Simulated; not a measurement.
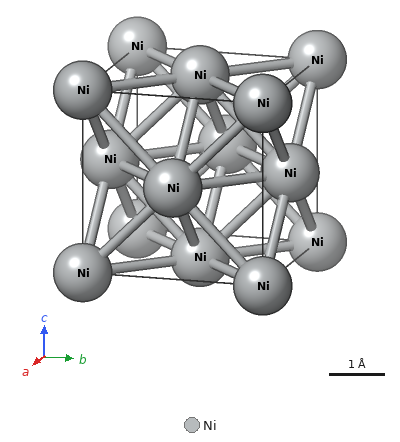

**Figure 1.** The structure as given in the input (ball-and-stick view of the cell 4 times as large as that of the calculation, set on its symmetry axes, seen slightly off an axis). Near neighbours in the crystal (not all of them lie inside the picture): Ni has 12 Ni at 2.42 Å.

**Run report: Ni, geometry relaxation (part 1 of 2)**

System: Ni (Fm-3m, 1 atom in the cell).
Method: DFT LDA, scalar-relativistic, plane waves, PAW, spin-polarised.

The structure derives from a Materials Project entry. Figures and captions count atoms from 1; the log counts them from 0 in places.

## Log
```
Engine: dft, x86_64-unknown-linux-gnu
Pseudopotentials: kind: paw
Pseudopotential: Ni, paw, valence charge 18, recommended cutoff 420 eV (normal), Ni.paw
Functional definition: SPW92
  exchange = slater_x
  correlation = pw_c
Crystal: 1 atoms, lattice volume = 10.041 Å³
Basis set: ecut = 420 eV, 181 PW (Γ)
Bands: 14, of which v1, the nominal top of the filled ones, is band 9 counted from 1 (8 counted from 0)
Symmetry: 48 space group operations
Space group: Fm-3m (ITA 225), of the structure as read, at distance tolerance 2.2e-5 Å
Magnetic group: BNS 225.116 (UNI 1618), of the structure as read, at distance tolerance 2.2e-5 Å
k-points: 256 of 8000
Non-local potential: Ni, projectors of the file, l = 0: 3, l = 1: 2, l = 2: 3, l = 3: 1
PAW form: soft (Blöchl's): semilocal exchange-correlation on the pseudo side does not see the compensation charge
PAW frozen core: Ni, regenerated for the run's functional, and the local potential with it (the file was generated under x = pbe(κ = 0.804, μ = 0.2195149727645171), c = pbe(β = 0.06672455060314922))
PAW one-centre angular grid: Ni, 590 points (default); XC on 64 Gauss nodes
Initial density: superposition of atomic densities (chi_scale 0.1, normalization cell)
Starting moments: Σ|m| = 0.78 μB on 1 of 1 site
Initial wavefunctions: pseudopotential atomic-orbital guess
Functional: x = slater, c = lda
SCF iter   1: F=—  HF=-5772.702091 eV  |F-HF|=—  |Δ(HF+E_count)|=         —  Δρ=1.01e-1 (↑5.54e-2 ↓1.01e-1)  dr2=1.39e0  dr2_m=4.89e-2  M=0.772 μB ∫|m|=0.815 μB  β_m=0.30  ethr=3.10e-3  ⟨swp⟩=5.3  Hψ=38339  notcnv=0
Mixer restart at iter 1: flushing history
preconditioner: auto → none  [metal: Δε(μ)=0.016 eV  Ē_g=16.688 eV  σ=0.100 eV  W_gap=0.09  n_scr=0 (ndim 8)  ℏωp=37.1 eV  f_vac=0.000  D(μ)=1.57/eV (n_scr^D=26)]
SCF iter   2: F=—  HF=-5772.333009 eV  |F-HF|=—  |Δ(HF+E_count)|=   3.69e-1  Δρ=5.61e-2 (↑5.61e-2 ↓4.18e-2)  dr2=4.57e-1  dr2_m=8.13e-3  M=0.706 μB ∫|m|=0.758 μB  β_m=0.25  ethr=3.10e-3  ⟨swp⟩=3.1  Hψ=17734  notcnv=0  defer=268
SCF iter   3: F=—  HF=-5772.537160 eV  |F-HF|=—  |Δ(HF+E_count)|=   2.04e-1  Δρ=1.96e-2 (↑1.96e-2 ↓1.12e-2)  dr2=2.81e-2  dr2_m=6.27e-3  M=0.707 μB ∫|m|=0.761 μB  β_m=0.53  ethr=2.54e-3  ⟨swp⟩=2.5  Hψ=12381  notcnv=0  defer=270
SCF iter   4: F=—  HF=-5773.215942 eV  |F-HF|=—  |Δ(HF+E_count)|=         —  Δρ=2.49e-2 (↑1.16e-2 ↓2.49e-2)  dr2=7.28e-2  dr2_m=5.42e-3  M=0.645 μB ∫|m|=0.700 μB  β_m=0.53  ethr=1.56e-4  ⟨swp⟩=2.3  Hψ=14271  notcnv=0  defer=280
Mixer restart at iter 4: flushing history
SCF iter   5: F=—  HF=-5773.354877 eV  |F-HF|=—  |Δ(HF+E_count)|=   1.39e-1  Δρ=1.71e-2 (↑1.71e-2 ↓1.15e-2)  dr2=3.83e-2  dr2_m=9.73e-4  M=0.648 μB ∫|m|=0.705 μB  β_m=0.43  ethr=1.56e-4  ⟨swp⟩=2.2  Hψ=16061  notcnv=0  defer=248
SCF iter   6: F=—  HF=-5773.340742 eV  |F-HF|=—  |Δ(HF+E_count)|=   1.41e-2  Δρ=1.52e-2 (↑5.37e-3 ↓1.52e-2)  dr2=2.36e-2  dr2_m=2.80e-3  M=0.630 μB ∫|m|=0.687 μB  β_m=0.25  ethr=1.56e-4  ⟨swp⟩=2.8  Hψ=15429  notcnv=0  defer=285
SCF iter   7: F=—  HF=-5773.358942 eV  |F-HF|=—  |Δ(HF+E_count)|=   1.82e-2  Δρ=4.34e-3 (↑1.90e-3 ↓4.34e-3)  dr2=6.92e-4  dr2_m=8.16e-4  M=0.630 μB ∫|m|=0.688 μB  β_m=0.47  ethr=1.31e-4  ⟨swp⟩=2.4  Hψ=11685  notcnv=0  defer=248
SCF iter   8: F=—  HF=-5773.379077 eV  |F-HF|=—  |Δ(HF+E_count)|=   2.01e-2  Δρ=2.20e-3 (↑6.94e-4 ↓2.20e-3)  dr2=2.13e-4  dr2_m=1.72e-4  M=0.619 μB ∫|m|=0.678 μB  β_m=0.74  ethr=3.84e-6  ⟨swp⟩=2.0  Hψ=9831  notcnv=0  defer=272
SCF iter   9: F=—  HF=-5773.382176 eV  |F-HF|=—  |Δ(HF+E_count)|=   3.10e-3  Δρ=3.52e-4 (↑1.08e-4 ↓3.52e-4)  dr2=1.21e-5  dr2_m=2.02e-6  M=0.615 μB ∫|m|=0.674 μB  β_m=0.67  ethr=1.18e-6  ⟨swp⟩=2.1  Hψ=10077  notcnv=0  defer=269
SCF iter  10: F=—  HF=-5773.382262 eV  |F-HF|=—  |Δ(HF+E_count)|=   8.56e-5  Δρ=1.57e-5 (↑1.55e-5 ↓1.57e-5)  dr2=6.89e-8  dr2_m=4.14e-10  M=0.614 μB ∫|m|=0.673 μB  β_m=0.84  ethr=6.69e-8  ⟨swp⟩=2.1  Hψ=10047  notcnv=0  defer=268
SCF iter  11: F=—  HF=-5773.382262 eV  |F-HF|=—  |Δ(HF+E_count)|=   6.85e-7  Δρ=2.18e-5 (↑7.86e-6 ↓2.18e-5)  dr2=5.25e-8  dr2_m=4.88e-9  M=0.614 μB ∫|m|=0.673 μB  β_m=0.92  ethr=3.83e-10  ⟨swp⟩=2.0  Hψ=11757  notcnv=0  defer=268
SCF iter  12: F=—  HF=-5773.382262 eV  |F-HF|=—  |Δ(HF+E_count)|=   2.16e-8  Δρ=2.60e-6 (↑1.77e-6 ↓2.60e-6)  dr2=1.14e-9  dr2_m=2.28e-11  M=0.614 μB ∫|m|=0.673 μB  β_m=0.89  ethr=2.92e-10  ⟨swp⟩=2.2  Hψ=9376  notcnv=0  defer=268
SCF iter  13: F=-5773.382262 eV  HF=-5773.382262 eV  |F-HF|=1.82e-12  |Δ(HF+E_count)|=  9.19e-11  Δρ=5.12e-8 (↑5.12e-8 ↓2.38e-8)  dr2=1.67e-13  dr2_m=9.13e-14  M=0.614 μB ∫|m|=0.673 μB  ethr=6.31e-12  ⟨swp⟩=3.6  Hψ=24575  notcnv=0
SCF 1 converged in 13 iterations: F = -5773.382262 eV  dr2 = 1.67e-13
  greatest PAW one-centre occupation: 1.002 electrons in one spin orbital (limit 2), on the Ni atom at site 0 (counted from 0), in its partial waves of l = 1
relax step   1: F+E_penalty+E_count = -5773.38226230 eV  Δ(F+E_penalty+E_count) = +0.000e0 eV  max|allowed force component| = 0.000e0 eV/Å  Δτ_max = 0.0000 Å  P = -0.112 GPa  Ω = 10.041 Å³  (13 SCF iters, dr2 threshold 1.00e-7 eV, accepted)
Crystal: 1 atoms, lattice volume = 10.039 Å³
Initial density: handed on by an earlier stage of this run
Starting moments: Σ|m| = 0.78 μB on 1 of 1 site; this step starts from the density that it was given
Initial wavefunctions: those handed on with the density
iter 1 solved again at ethr=2.90e-9 eV; its pass at ethr=3.10e-3 eV (dr2=5.22e-7 eV) is discarded
SCF iter   1: F=—  HF=-5773.382265 eV  |F-HF|=—  |Δ(HF+E_count)|=         —  Δρ=5.18e-5 (↑3.93e-5 ↓5.18e-5)  dr2=4.88e-7  dr2_m=3.81e-9  M=0.614 μB ∫|m|=0.673 μB  β_m=0.65  ethr=2.90e-9  ⟨swp⟩=2.3  Hψ=42039  notcnv=0
preconditioner: auto → none  [metal: Δε(μ)=0.005 eV  Ē_g=17.730 eV  σ=0.100 eV  W_gap=0.03  n_scr=0 (ndim 8)  ℏωp=37.1 eV  f_vac=0.000  D(μ)=1.65/eV (n_scr^D=26)]
SCF iter   2: F=—  HF=-5773.382265 eV  |F-HF|=—  |Δ(HF+E_count)|=   3.05e-7  Δρ=8.60e-5 (↑7.57e-5 ↓8.60e-5)  dr2=1.35e-6  dr2_m=3.15e-9  M=0.614 μB ∫|m|=0.673 μB  β_m=0.27  ethr=2.71e-9  ⟨swp⟩=2.1  Hψ=11298  notcnv=0  recentre
SCF iter   3: F=—  HF=-5773.382265 eV  |F-HF|=—  |Δ(HF+E_count)|=   4.40e-7  Δρ=3.09e-6 (↑3.09e-6 ↓2.71e-6)  dr2=8.05e-10  dr2_m=1.25e-10  M=0.614 μB ∫|m|=0.673 μB  β_m=0.44  ethr=2.71e-9  ⟨swp⟩=2.3  Hψ=10397  notcnv=0
SCF iter   4: F=—  HF=-5773.382265 eV  |F-HF|=—  |Δ(HF+E_count)|=   4.61e-8  Δρ=5.48e-6 (↑1.91e-6 ↓5.48e-6)  dr2=2.75e-9  dr2_m=4.14e-10  M=0.614 μB ∫|m|=0.673 μB  β_m=0.72  ethr=4.47e-12  ⟨swp⟩=2.2  Hψ=12134  notcnv=0
SCF iter   5: F=—  HF=-5773.382265 eV  |F-HF|=—  |Δ(HF+E_count)|=   2.53e-8  Δρ=7.71e-6 (↑3.25e-6 ↓7.71e-6)  dr2=6.70e-9  dr2_m=5.36e-10  M=0.614 μB ∫|m|=0.673 μB  β_m=0.86  ethr=4.47e-12  ⟨swp⟩=2.0  Hψ=9622  notcnv=0
SCF iter   6: F=-5773.382265 eV  HF=-5773.382265 eV  |F-HF|=2.20e-8  |Δ(HF+E_count)|=   2.31e-8  Δρ=1.40e-5 (↑7.96e-6 ↓1.40e-5)  dr2=2.76e-8  dr2_m=9.94e-10  M=0.614 μB ∫|m|=0.673 μB  ethr=4.47e-12  ⟨swp⟩=2.0  Hψ=25834  notcnv=0
SCF 2 converged in 6 iterations: F = -5773.382265 eV  dr2 = 2.76e-8
relax step   2: F+E_penalty+E_count = -5773.38226489 eV  Δ(F+E_penalty+E_count) = -2.595e-6 eV  max|allowed force component| = 0.000e0 eV/Å  Δτ_max = 0.0000 Å  P = -0.061 GPa  Ω = 10.039 Å³  energy of the carried Pulay correction = +1.516e-6 eV  (6 SCF iters, dr2 threshold 3.11e-8 eV, accepted)
Crystal: 1 atoms, lattice volume = 10.036 Å³
iter 1 solved again at ethr=4.95e-9 eV; its pass at ethr=3.10e-3 eV (dr2=8.91e-7 eV) is discarded
SCF iter   1: F=—  HF=-5773.382267 eV  |F-HF|=—  |Δ(HF+E_count)|=         —  Δρ=6.84e-5 (↑5.10e-5 ↓6.84e-5)  dr2=8.36e-7  dr2_m=7.26e-9  M=0.614 μB ∫|m|=0.673 μB  β_m=0.65  ethr=4.95e-9  ⟨swp⟩=2.2  Hψ=41477  notcnv=0
preconditioner: auto → none  [metal: Δε(μ)=0.005 eV  Ē_g=17.734 eV  σ=0.100 eV  W_gap=0.03  n_scr=0 (ndim 8)  ℏωp=37.1 eV  f_vac=0.000  D(μ)=1.65/eV (n_scr^D=26)]
SCF iter   2: F=—  HF=-5773.382268 eV  |F-HF|=—  |Δ(HF+E_count)|=   4.69e-7  Δρ=1.09e-4 (↑9.76e-5 ↓1.09e-4)  dr2=2.20e-6  dr2_m=3.88e-9  M=0.614 μB ∫|m|=0.673 μB  β_m=0.27  ethr=4.64e-9  ⟨swp⟩=2.1  Hψ=11282  notcnv=0  recentre
SCF iter   3: F=—  HF=-5773.382267 eV  |F-HF|=—  |Δ(HF+E_count)|=   7.23e-7  Δρ=3.87e-6 (↑3.72e-6 ↓3.87e-6)  dr2=2.09e-9  dr2_m=2.95e-10  M=0.614 μB ∫|m|=0.673 μB  β_m=0.44  ethr=4.64e-9  ⟨swp⟩=2.2  Hψ=10293  notcnv=0
SCF iter   4: F=—  HF=-5773.382267 eV  |F-HF|=—  |Δ(HF+E_count)|=   4.42e-8  Δρ=5.57e-6 (↑2.27e-6 ↓5.57e-6)  dr2=3.17e-9  dr2_m=3.55e-10  M=0.614 μB ∫|m|=0.673 μB  β_m=0.72  ethr=1.16e-11  ⟨swp⟩=2.0  Hψ=11890  notcnv=0
SCF iter   5: F=—  HF=-5773.382267 eV  |F-HF|=—  |Δ(HF+E_count)|=   2.29e-8  Δρ=7.98e-6 (↑3.56e-6 ↓7.98e-6)  dr2=7.46e-9  dr2_m=5.29e-10  M=0.614 μB ∫|m|=0.673 μB  β_m=0.86  ethr=1.16e-11  ⟨swp⟩=1.6  Hψ=8711  notcnv=0
SCF iter   6: F=—  HF=-5773.382267 eV  |F-HF|=—  |Δ(HF+E_count)|=   1.72e-8  Δρ=4.33e-6 (↑3.08e-6 ↓4.33e-6)  dr2=3.07e-9  dr2_m=4.68e-11  M=0.614 μB ∫|m|=0.673 μB  β_m=0.87  ethr=1.16e-11  ⟨swp⟩=2.1  Hψ=12045  notcnv=0
SCF iter   7: F=-5773.382267 eV  HF=-5773.382267 eV  |F-HF|=2.47e-9  |Δ(HF+E_count)|=   2.92e-9  Δρ=4.63e-6 (↑2.68e-6 ↓4.63e-6)  dr2=3.07e-9  dr2_m=1.02e-10  M=0.614 μB ∫|m|=0.673 μB  ethr=1.16e-11  ⟨swp⟩=2.1  Hψ=22023  notcnv=0
SCF 3 converged in 7 iterations: F = -5773.382267 eV  dr2 = 3.07e-9
relax step   3: F+E_penalty+E_count = -5773.38226716 eV  Δ(F+E_penalty+E_count) = -2.265e-6 eV  max|allowed force component| = 0.000e0 eV/Å  Δτ_max = 0.0000 Å  P = +0.004 GPa  Ω = 10.036 Å³  energy of the carried Pulay correction = +3.342e-6 eV  (7 SCF iters, dr2 threshold 9.30e-9 eV, accepted)
Initial wavefunctions: pseudopotential atomic-orbital guess (no wavefunctions were taken with the density)
iter 1 solved again at ethr=9.45e-8 eV; its pass at ethr=3.10e-3 eV (dr2=1.70e-5 eV) is discarded
```

The LDA cell relaxation behind this took 14 s on 4 threads of Intel Xeon at 2.7 GHz, with a peak memory of 0.4 GiB. Command: `dft run input.yaml --threads 4 --pin off --max-ram 8192MiB --backend cpu --events-out ev --progress --plain --runs-dir out`. The host was shared, and the program was a development build.
